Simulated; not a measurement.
# CaF₂: phonon dispersion

Fluorite (CaF₂, space group Fm3̄m, No. 225); a = 5.440 Å. Frequencies computed with r²SCAN from displaced atoms in supercells that cover a 6 × 6 × 6 mesh of wavevectors (a plane-wave cutoff of 500 eV and 6 × 6 × 6 k-points for the unit cell), at the computed lattice constants. The density of states beside it is slightly smoothed.

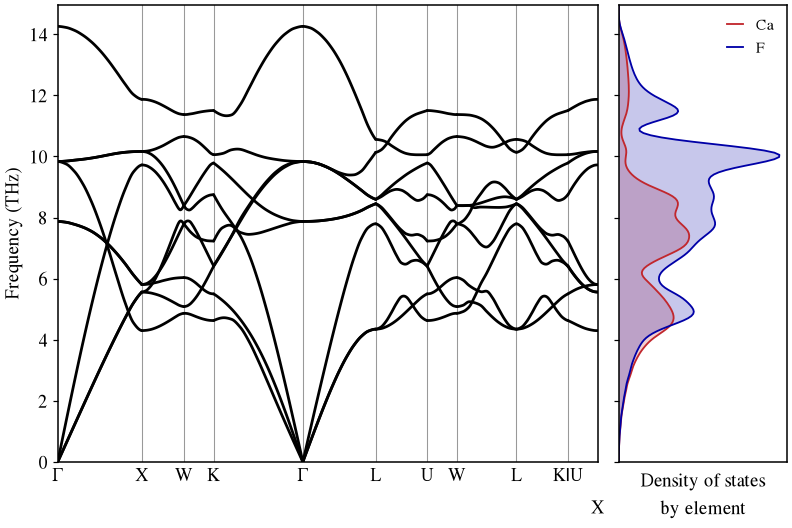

## Questions

1. How many atoms does the primitive cell hold, judging by the number of branches?
2. What do the slopes of the acoustic branches at Γ tell?
3. What is the highest frequency on the path, in THz and in cm⁻¹?
4. Which of the acoustic branches coincide along a line from Γ?

## Answers

1. Three: there are 9 branches, three for each atom.
2. The slopes of the acoustic branches next to Γ give speeds of sound towards X of 3.3 km/s for the two transverse waves and 7.3 km/s for the longitudinal one.
3. 14.26 THz, which is 476 cm⁻¹.
4. Along Γ–L, for example, the two lowest branches coincide: they are the transverse acoustic pair, which reaches 4.35 THz at L.

The LO–TO splitting is included. It puts the highest mode at Γ, approached from X, at 14.26 THz; without it all modes there would lie at 9.83 THz or below.

Cost of the run (finite-displacement phonons and thermal conductivity, r2SCAN, CaF2, 3 atoms in the unit cell, k-mesh 6×6×6, cutoff 500 eV, q-mesh 6×6×6, third-order supercell 3×3×3, dense mesh 19×19×19): 13 min of wall time on 1 × NVIDIA GB200 (shared by up to 2 runs) with 18 threads of Arm Neoverse V2, shared host.
